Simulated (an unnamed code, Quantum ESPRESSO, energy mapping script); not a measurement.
**VOF2 monolayer: energy mapping under PBE+U (3.52 eV), QE, GBRV**

Wanted: the magnetic order of VOF2 monolayer, its couplings and an estimate of its ordering temperature, by PBE+U (3.52 eV), QE, GBRV.

Calculated with Quantum ESPRESSO 7.5; PBE with U = 3.52 eV on V d, ortho-atomic projectors; plane waves, U on orthogonalised atomic orbitals unless named otherwise, collinear spin, no spin–orbit coupling.

## 1. Starting point

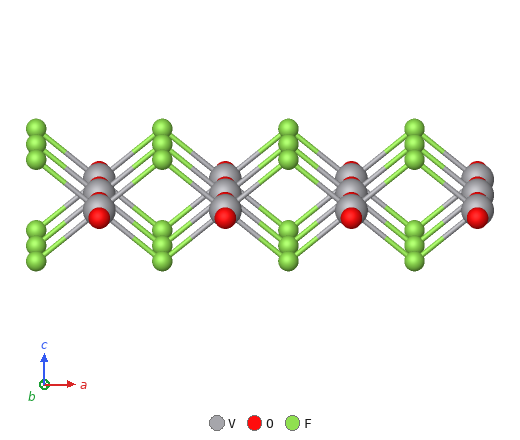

Start, viewed nearly edge on; vanadium grey, oxygen red, fluorine green. 4×3×1 cells are drawn. Some periodic images of atoms are drawn too.

The cell holds 4 atoms: 1 V, 1 O and 2 F. Cell: a = 3.103 Å, b = 3.633 Å, c = 17.510 Å, α = 90.0°, β = 90.0°, γ = 90.0°. It derives from VOF2. one layer cut from the bulk crystal, unrelaxed, 15 A of vacuum. Vacuum lies along c.

The cell comes from a database of computed structures, and need not be the one that the compound takes in experiment.

The U corrects the self-interaction that lets semilocal functionals spread d and f electrons too far. Its value here is typed, not computed. These runs use Quantum ESPRESSO.

## 2. Probe run

One run in the crystal's own cell, under PBE with U = 2.56 eV on V d, ortho-atomic projectors, Quantum ESPRESSO with GBRV potentials, shows which elements keep a moment. Transition or f elements with 0.3 μB or more enter the spin model; moments induced on other atoms do not.

The input, pw.in:

```
&control
  calculation = 'scf'
  prefix = 'pw'
  outdir = './tmp/'
  pseudo_dir = './pseudo/'
  verbosity = 'low'
/
&system
  ibrav = 0
  nat = 4
  ntyp = 3
  ecutwfc = 45
  ecutrho = 360
  nbnd = 26
  occupations = 'smearing'
  smearing = 'fd'
  degauss = 0.00367493
  nspin = 2
  starting_magnetization(1) = 0.1538
/
&electrons
  conv_thr = 1.0e-08
  electron_maxstep = 120
  mixing_beta = 0.3
  mixing_mode = 'plain'
/
ATOMIC_SPECIES
  V 50.9415 V.upf
  O 15.9990 O.upf
  F 18.9984 F.upf
CELL_PARAMETERS angstrom
  3.10288300 0.00000000 0.00000000
  0.00000000 3.63321200 0.00000000
  0.00000000 0.00000000 17.50976300
ATOMIC_POSITIONS crystal
  V 0.51987800 0.50000000 0.50000000
  O 0.51987800 0.00000000 0.50000000
  F 0.01987800 0.50000000 0.57166800
  F 0.01987800 0.50000000 0.42833200
K_POINTS automatic
  8 7 1 0 0 0
HUBBARD {ortho-atomic}
U V-3d 2.56
```

Command:

```bash
$ OMP_NUM_THREADS=1 mpirun -n 4 pw.x -nk 4 -in pw.in > pw.out
```

What it wrote:

```text
Program PWSCF v.7.5 starts
[...]
unit-cell volume          =    1332.0883 (a.u.)^3
     number of atoms/cell      =            4
[...]
number of electrons       =        33.00
     number of Kohn-Sham states=           26
     kinetic-energy cutoff     =      45.0000  Ry
     charge density cutoff     =     360.0000  Ry
     scf convergence threshold =      1.0E-08
[...]
Exchange-correlation=  SLA  PW   PBX  PBC
[...]
Hubbard projectors: ortho-atomic
     Hubbard parameters of DFT+U (Dudarev formulation) in eV:
[...]
atomic species   magnetization
[...]
4 Sym. Ops. (no inversion) found
[...]
number of k points=    20  Fermi-Dirac smearing, width (Ry)=  0.0037
[...]
Number of occupied Hubbard levels =    3.0000
     Atomic wfc used for Hubbard projectors are orthogonalized
[...]
iteration #  1     ecut=    45.00 Ry     beta= 0.30
[...]
Number of occupied Hubbard levels =    2.0777
[...]
total energy              =    -274.36203956 Ry
     estimated scf accuracy    <       1.52451752 Ry
     total magnetization       =     1.00 Bohr mag/cell
     absolute magnetization    =     1.30 Bohr mag/cell
     iteration #  2     ecut=    45.00 Ry     beta= 0.30
[...]
total energy              =    -274.53765183 Ry
     estimated scf accuracy    <       0.97297205 Ry
     total magnetization       =     1.12 Bohr mag/cell
     absolute magnetization    =     2.28 Bohr mag/cell
     iteration #  3     ecut=    45.00 Ry     beta= 0.30
[...]
total energy              =    -274.69498622 Ry
     estimated scf accuracy    <       0.15757966 Ry
     total magnetization       =     1.00 Bohr mag/cell
     absolute magnetization    =     1.46 Bohr mag/cell
[...]
total energy              =    -274.75214271 Ry
[...]
iteration # 16     ecut=    45.00 Ry     beta= 0.30
[...]
total energy              =    -274.75214272 Ry
     estimated scf accuracy    <       0.00000002 Ry
     total magnetization       =     1.00 Bohr mag/cell
     absolute magnetization    =     1.34 Bohr mag/cell
     iteration # 17     ecut=    45.00 Ry     beta= 0.30
[...]
Magnetic moment per site  (integrated on atomic sphere of radius R)
     atom   1 (R=0.242)  charge=  9.1542  magn=  0.8475
     atom   2 (R=0.242)  charge=  5.0367  magn= -0.1288
     atom   3 (R=0.265)  charge=  6.4890  magn=  0.0003
     atom   4 (R=0.265)  charge=  6.4890  magn=  0.0003
     End of self-consistent calculation
     =================== HUBBARD OCCUPATIONS ===================
     ------------------------ ATOM    1 ------------------------
     Tr[ns(  1)] (up, down, total) =   2.10890  0.96820  3.07710
     Atomic magnetic moment for atom   1 =   1.14070
     SPIN  1
     eigenvalues:
       0.221  0.263  0.282  0.352  0.990
     eigenvectors (columns):
       0.000  0.000 -0.000  0.410 -0.912
      -1.000 -0.000 -0.000  0.000  0.000
[...]
occupation matrix ns (before diag.):
[...]
SPIN  2
     eigenvalues:
[...]
eigenvectors (columns):
[...]
occupation matrix ns (before diag.):
[...]
0.090  0.000  0.000  0.267 -0.000
       0.000  0.000  0.000 -0.000  0.204
     Number of occupied Hubbard levels =    3.0771
 ------ SPIN UP ------------
          k = 0.0000 0.0000 0.0000 (  6821 PWs)   bands (ev):
   -70.4120 -44.2979 -44.1282 -44.0975 -27.2725 -26.7012 -21.9266 -10.4390
    -9.7086  -8.4637  -8.4408  -7.9847  -7.6175  -6.3313  -6.2151  -5.5380
    -5.3666  -4.0238  -3.4746  -2.1052  -0.8847   1.9887   2.4517   2.8083
     4.0352   4.4593
          k = 0.0000 0.1220 0.0000 (  6817 PWs)   bands (ev):
[...]
4.2502   4.7407
          k = 0.0000 0.2440 0.0000 (  6793 PWs)   bands (ev):
[...]
4.8849   5.5433
[...]
k =-0.5000 0.0000 0.0000 (  6820 PWs)   bands (ev):
[...]
k =-0.5000 0.1220 0.0000 (  6790 PWs)   bands (ev):
[...]
k =-0.5000 0.2440 0.0000 (  6788 PWs)   bands (ev):
[...]
------ SPIN DOWN ----------
[...]
k = 0.3750 0.2440 0.0000 (  6785 PWs)   bands (ev):
[...]
k = 0.3750 0.3660 0.0000 (  6808 PWs)   bands (ev):
[...]
k =-0.5000 0.2440 0.0000 (  6788 PWs)   bands (ev):
[...]
7.2604   7.6443
          k =-0.5000 0.3660 0.0000 (  6814 PWs)   bands (ev):
[...]
-9.8148  -9.7883  -8.8834  -8.7295  -8.0962  -7.7467  -7.4221  -6.1375
    -1.2900  -1.1834  -1.1479  -1.0049   1.6005   7.0731   7.6903   7.9785
     8.3047   8.5883
     the Fermi energy is    -4.6604 ev
!    total energy              =    -274.75214273 Ry
     estimated scf accuracy    <          4.9E-09 Ry
     smearing contrib. (-TS)   =      -0.00000005 Ry
     internal energy E=F+TS    =    -274.75214268 Ry
     The total energy is F=E-TS. E is the sum of the following terms:
     one-electron contribution =   -1398.09763737 Ry
     hartree contribution      =     701.15733818 Ry
     xc contribution           =     -45.39964310 Ry
     ewald contribution        =     467.44124546 Ry
     Hubbard energy            =       0.14655414 Ry
     total magnetization       =     1.00 Bohr mag/cell
     absolute magnetization    =     1.34 Bohr mag/cell
     convergence has been achieved in  17 iterations
=------------------------------------------------------------------------------=
   JOB DONE.
=------------------------------------------------------------------------------=
```

Elapsed: 87 s, on 4 MPI ranks of Intel Xeon Platinum 8259CL at 2.50GHz (Skylake/Cascade Lake), shared host; peak memory 1.2 GiB; 5.8 min of CPU time.

Spin moment in the sphere by atom:

| atom | spin moment in the sphere (μB) |
| --- | --- |
| V1 | 0.848 |
| O2 | -0.129 |
| F3 | 0.000 |
| F4 | 0.000 |

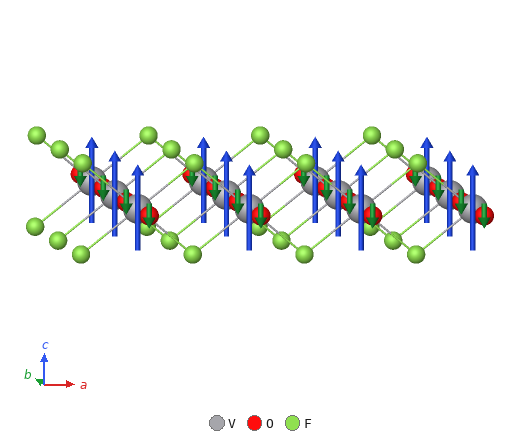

Spin moment in the sphere as arrows, the longest 0.848 μB. Up and down stand for the sign. Arrows give size and sign along the axis of quantisation, drawn up and down the page. Each arrow also spans its atom, so small moments look longer than they are. The two directions have two colours. 4×3×1 cells are drawn. Some periodic images of atoms are drawn too.

The run ends ferromagnetic; V carries the moments.

## 3. Parallel start in cell A (8 atoms)

The parallel order is the zero of energy for this cell and mesh.

The potential files are GBRV's for PBE; pw.x takes the functional from them.

The input, pw.in:

```
&control
  calculation = 'scf'
  prefix = 'pw'
  outdir = './tmp/'
  pseudo_dir = './pseudo/'
  verbosity = 'low'
/
&system
  ibrav = 0
  nat = 8
  ntyp = 3
  ecutwfc = 45
  ecutrho = 360
  nbnd = 48
  occupations = 'smearing'
  smearing = 'fd'
  degauss = 0.00367493
  nspin = 2
  starting_magnetization(1) = 0.1538
/
&electrons
  conv_thr = 2.0e-08
  electron_maxstep = 120
  mixing_beta = 0.3
  mixing_mode = 'plain'
/
ATOMIC_SPECIES
  V 50.9415 V.upf
  O 15.9990 O.upf
  F 18.9984 F.upf
CELL_PARAMETERS angstrom
  6.20576600 0.00000000 0.00000000
  0.00000000 3.63321200 0.00000000
  0.00000000 0.00000000 17.50976300
ATOMIC_POSITIONS crystal
  V 0.25993900 0.50000000 0.50000000
  V 0.75993900 0.50000000 0.50000000
  O 0.25993900 0.00000000 0.50000000
  O 0.75993900 0.00000000 0.50000000
  F 0.00993900 0.50000000 0.57166800
  F 0.50993900 0.50000000 0.57166800
  F 0.00993900 0.50000000 0.42833200
  F 0.50993900 0.50000000 0.42833200
K_POINTS automatic
  4 7 1 0 0 0
HUBBARD {ortho-atomic}
U V-3d 3.52
```

What it wrote:

```text
[banner, memory and clock lines left out]
Program PWSCF v.7.5 starts
[...]
unit-cell volume          =    2664.1766 (a.u.)^3
     number of atoms/cell      =            8
[...]
number of electrons       =        66.00
     number of Kohn-Sham states=           48
     kinetic-energy cutoff     =      45.0000  Ry
     charge density cutoff     =     360.0000  Ry
     scf convergence threshold =      2.0E-08
[...]
Exchange-correlation=  SLA  PW   PBX  PBC
[...]
Hubbard projectors: ortho-atomic
     Hubbard parameters of DFT+U (Dudarev formulation) in eV:
[...]
atomic species   magnetization
[...]
4 Sym. Ops. (no inversion) found
[...]
number of k points=    12  Fermi-Dirac smearing, width (Ry)=  0.0037
[...]
Number of occupied Hubbard levels =    6.0000
     Atomic wfc used for Hubbard projectors are orthogonalized
[...]
iteration #  1     ecut=    45.00 Ry     beta= 0.30
[...]
Number of occupied Hubbard levels =    4.1192
[...]
total energy              =    -548.59494271 Ry
     estimated scf accuracy    <       3.10318584 Ry
     total magnetization       =     2.00 Bohr mag/cell
     absolute magnetization    =     2.73 Bohr mag/cell
     iteration #  2     ecut=    45.00 Ry     beta= 0.30
[...]
total energy              =    -548.99212354 Ry
     estimated scf accuracy    <       1.69465204 Ry
     total magnetization       =     2.21 Bohr mag/cell
     absolute magnetization    =     4.78 Bohr mag/cell
     iteration #  3     ecut=    45.00 Ry     beta= 0.30
[...]
total energy              =    -549.25360511 Ry
     estimated scf accuracy    <       0.29381098 Ry
     total magnetization       =     2.00 Bohr mag/cell
     absolute magnetization    =     3.07 Bohr mag/cell
     iteration #  4     ecut=    45.00 Ry     beta= 0.30
[...]
total energy              =    -549.31343695 Ry
     estimated scf accuracy    <       0.06769698 Ry
     total magnetization       =     2.00 Bohr mag/cell
     absolute magnetization    =     3.73 Bohr mag/cell
     iteration #  5     ecut=    45.00 Ry     beta= 0.30
[...]
total energy              =    -549.31961566 Ry
     estimated scf accuracy    <       0.07290780 Ry
     total magnetization       =     2.00 Bohr mag/cell
     absolute magnetization    =     3.76 Bohr mag/cell
     iteration #  6     ecut=    45.00 Ry     beta= 0.30
[...]
total energy              =    -549.35200316 Ry
     estimated scf accuracy    <       0.12059711 Ry
     total magnetization       =     2.00 Bohr mag/cell
     absolute magnetization    =     3.73 Bohr mag/cell
     iteration #  7     ecut=    45.00 Ry     beta= 0.30
[...]
total energy              =    -549.39278413 Ry
     estimated scf accuracy    <       0.03367875 Ry
     total magnetization       =     2.00 Bohr mag/cell
     absolute magnetization    =     3.31 Bohr mag/cell
     iteration #  8     ecut=    45.00 Ry     beta= 0.30
[...]
total energy              =    -549.39226829 Ry
     estimated scf accuracy    <       0.01650484 Ry
     total magnetization       =     2.00 Bohr mag/cell
     absolute magnetization    =     3.15 Bohr mag/cell
     iteration #  9     ecut=    45.00 Ry     beta= 0.30
[...]
total energy              =    -549.39303006 Ry
     estimated scf accuracy    <       0.00297555 Ry
     total magnetization       =     2.00 Bohr mag/cell
     absolute magnetization    =     3.13 Bohr mag/cell
     iteration # 10     ecut=    45.00 Ry     beta= 0.30
[...]
total energy              =    -549.39361481 Ry
     estimated scf accuracy    <       0.00137735 Ry
     total magnetization       =     2.00 Bohr mag/cell
     absolute magnetization    =     3.14 Bohr mag/cell
[...]
total energy              =    -549.39511208 Ry
[...]
iteration # 15     ecut=    45.00 Ry     beta= 0.30
[...]
total energy              =    -549.39511815 Ry
     estimated scf accuracy    <       0.00000182 Ry
     total magnetization       =     2.00 Bohr mag/cell
     absolute magnetization    =     2.77 Bohr mag/cell
     iteration # 16     ecut=    45.00 Ry     beta= 0.30
[...]
total energy              =    -549.39511891 Ry
     estimated scf accuracy    <       0.00000069 Ry
     total magnetization       =     2.00 Bohr mag/cell
     absolute magnetization    =     2.76 Bohr mag/cell
     iteration # 17     ecut=    45.00 Ry     beta= 0.30
[...]
total energy              =    -549.39511933 Ry
     estimated scf accuracy    <       0.00000009 Ry
[...]
Magnetic moment per site  (integrated on atomic sphere of radius R)
     atom   1 (R=0.121)  charge=  9.1421  magn=  0.8635
     atom   2 (R=0.121)  charge=  9.1421  magn=  0.8641
     atom   3 (R=0.121)  charge=  5.0425  magn= -0.1414
     atom   4 (R=0.121)  charge=  5.0425  magn= -0.1420
     atom   5 (R=0.133)  charge=  6.4929  magn= -0.0034
     atom   6 (R=0.133)  charge=  6.4929  magn= -0.0034
     atom   7 (R=0.133)  charge=  6.4929  magn= -0.0034
     atom   8 (R=0.133)  charge=  6.4929  magn= -0.0034
     End of self-consistent calculation
     =================== HUBBARD OCCUPATIONS ===================
     ------------------------ ATOM    1 ------------------------
     Tr[ns(  1)] (up, down, total) =   2.10517  0.94039  3.04555
     Atomic magnetic moment for atom   1 =   1.16478
     SPIN  1
     eigenvalues:
       0.217  0.261  0.282  0.354  0.991
     eigenvectors (columns):
       0.000  0.000 -0.000  0.411 -0.912
      -1.000  0.000 -0.000  0.000  0.000
      -0.000 -1.000 -0.000  0.000  0.000
       0.000  0.000 -0.000  0.912  0.411
       0.000  0.000 -1.000 -0.000 -0.000
     occupation matrix ns (before diag.):
       0.883 -0.000 -0.000 -0.239  0.000
      -0.000  0.217 -0.000  0.000  0.000
      -0.000 -0.000  0.261  0.000  0.000
      -0.239  0.000  0.000  0.461 -0.000
[...]
SPIN  2
     eigenvalues:
[...]
eigenvectors (columns):
[...]
occupation matrix ns (before diag.):
[...]
------------------------ ATOM    2 ------------------------
     Tr[ns(  2)] (up, down, total) =   2.10556  0.93998  3.04555
     Atomic magnetic moment for atom   2 =   1.16558
     SPIN  1
     eigenvalues:
[...]
eigenvectors (columns):
[...]
occupation matrix ns (before diag.):
[...]
SPIN  2
     eigenvalues:
[...]
eigenvectors (columns):
[...]
occupation matrix ns (before diag.):
       0.102 -0.000  0.000  0.091  0.000
      -0.000  0.195 -0.000  0.000  0.000
       0.000 -0.000  0.183  0.000  0.000
       0.091  0.000  0.000  0.265 -0.000
       0.000  0.000  0.000 -0.000  0.195
     Number of occupied Hubbard levels =    6.0911
 ------ SPIN UP ------------
          k = 0.0000 0.0000 0.0000 ( 13641 PWs)   bands (ev):
   -70.6277 -70.6167 -44.5027 -44.4936 -44.4600 -44.3371 -44.3039 -44.3017
   -27.2616 -26.8593 -26.8192 -26.6888 -21.8855 -21.7425 -10.6170 -10.1643
    -9.6644  -9.1605  -9.0760  -8.4584  -8.4363  -8.3838  -8.1890  -7.9551
    -7.6012  -7.4623  -6.7619  -6.4689  -6.3912  -6.2942  -6.2029  -5.9870
    -5.7061  -5.3220  -4.0564  -3.9957  -3.5581  -3.4332  -2.1688  -1.8873
    -1.5654  -0.8276   1.9847   2.4570   2.8103   4.0399   4.4564   5.7425
          k = 0.0000 0.2440 0.0000 ( 13607 PWs)   bands (ev):
   -70.6275 -70.6168 -44.5115 -44.5021 -44.4594 -44.3365 -44.3034 -44.3011
   -27.2529 -26.8553 -26.8170 -26.6852 -21.7366 -21.5828 -10.6064 -10.1543
    -9.6605  -9.1690  -9.1256  -8.7175  -8.6191  -8.4198  -8.2789  -8.1840
    -7.6850  -7.5915  -7.5132  -6.9878  -6.3888  -6.2700  -6.2368  -6.1462
[...]
k = 0.0000 0.4880 0.0000 ( 13581 PWs)   bands (ev):
[...]
k = 0.0000 0.7320 0.0000 ( 13590 PWs)   bands (ev):
[...]
k = 0.2500 0.0000 0.0000 ( 13605 PWs)   bands (ev):
[...]
k = 0.2500 0.2440 0.0000 ( 13606 PWs)   bands (ev):
[...]
k = 0.2500 0.4880 0.0000 ( 13578 PWs)   bands (ev):
[...]
k = 0.2500 0.7320 0.0000 ( 13572 PWs)   bands (ev):
[...]
k =-0.5000 0.0000 0.0000 ( 13526 PWs)   bands (ev):
[...]
k =-0.5000 0.2440 0.0000 ( 13558 PWs)   bands (ev):
[...]
k =-0.5000 0.4880 0.0000 ( 13568 PWs)   bands (ev):
[...]
k =-0.5000 0.7320 0.0000 ( 13544 PWs)   bands (ev):
[...]
------ SPIN DOWN ----------
          k = 0.0000 0.0000 0.0000 ( 13641 PWs)   bands (ev):
[...]
k = 0.0000 0.2440 0.0000 ( 13607 PWs)   bands (ev):
[...]
k = 0.0000 0.4880 0.0000 ( 13581 PWs)   bands (ev):
[...]
k = 0.0000 0.7320 0.0000 ( 13590 PWs)   bands (ev):
[...]
k = 0.2500 0.0000 0.0000 ( 13605 PWs)   bands (ev):
[...]
k = 0.2500 0.2440 0.0000 ( 13606 PWs)   bands (ev):
[...]
k = 0.2500 0.4880 0.0000 ( 13578 PWs)   bands (ev):
[...]
k = 0.2500 0.7320 0.0000 ( 13572 PWs)   bands (ev):
[...]
k =-0.5000 0.0000 0.0000 ( 13526 PWs)   bands (ev):
[...]
k =-0.5000 0.2440 0.0000 ( 13558 PWs)   bands (ev):
[...]
k =-0.5000 0.4880 0.0000 ( 13568 PWs)   bands (ev):
[...]
k =-0.5000 0.7320 0.0000 ( 13544 PWs)   bands (ev):
[...]
-27.0161 -27.0161 -26.7382 -26.7382 -21.1947 -21.1935 -10.1895 -10.1894
    -9.3912  -9.3911  -9.3614  -9.3613  -9.0683  -9.0682  -8.9161  -8.9161
    -8.6153  -8.6152  -7.6124  -7.6124  -6.4762  -6.4758  -6.3567  -6.3561
    -1.1421  -1.1407  -1.0691  -1.0679  -0.9449  -0.9443  -0.6990  -0.6983
     1.1971   1.1977   5.1466   5.1466   5.4097   5.4097   5.9731   5.9731
     the Fermi energy is    -4.6991 ev
!    total energy              =    -549.39511942 Ry
     estimated scf accuracy    <       0.00000001 Ry
     smearing contrib. (-TS)   =      -0.00000002 Ry
     internal energy E=F+TS    =    -549.39511941 Ry
     The total energy is F=E-TS. E is the sum of the following terms:
     one-electron contribution =   -2795.93373516 Ry
     hartree contribution      =    1402.05742486 Ry
     xc contribution           =     -90.79881381 Ry
     ewald contribution        =     934.88249093 Ry
     Hubbard energy            =       0.39751378 Ry
     total magnetization       =     2.00 Bohr mag/cell
     absolute magnetization    =     2.76 Bohr mag/cell
     convergence has been achieved in  19 iterations
```

It took 4.8 min on 4 MPI ranks; peak memory 2.2 GiB; 19 min of CPU time.

Spin moment in the sphere by atom:

| atom | spin moment in the sphere (μB) |
| --- | --- |
| V1 | 0.864 |
| V2 | 0.864 |
| O3 | -0.141 |
| O4 | -0.142 |
| F5 | -0.003 |
| F6 | -0.003 |
| F7 | -0.003 |
| F8 | -0.003 |

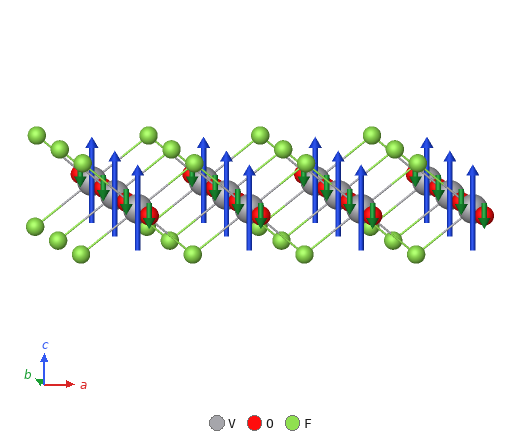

Spin moment in the sphere as arrows, the longest 0.864 μB. Up and down stand for the sign. Arrows give size and sign along the axis of quantisation, drawn up and down the page. Each arrow also spans its atom, so small moments look longer than they are. The two directions have two colours. 2×3×1 cells are drawn. Some periodic images of atoms are drawn too.

The run ends ferromagnetic.

(Part 1 of 2 ends here.)

[Logs and program files are shortened in this print: banners, set-up blocks, solver, clock and traceback lines can be left out without a mark of their own.]

[Logs are printed without paths, hosts, clocks, repeated set-up lines and the standing remarks that a program may print on its own settings, such as how far it seeks lower states.]

[Hosts, paths, dates, database ids (printed as entryN), source tags and the programs' standing remarks are cut or masked in the printed files.]

[Where a cell is said to come from a database of computed structures, the database is the Materials Project.]
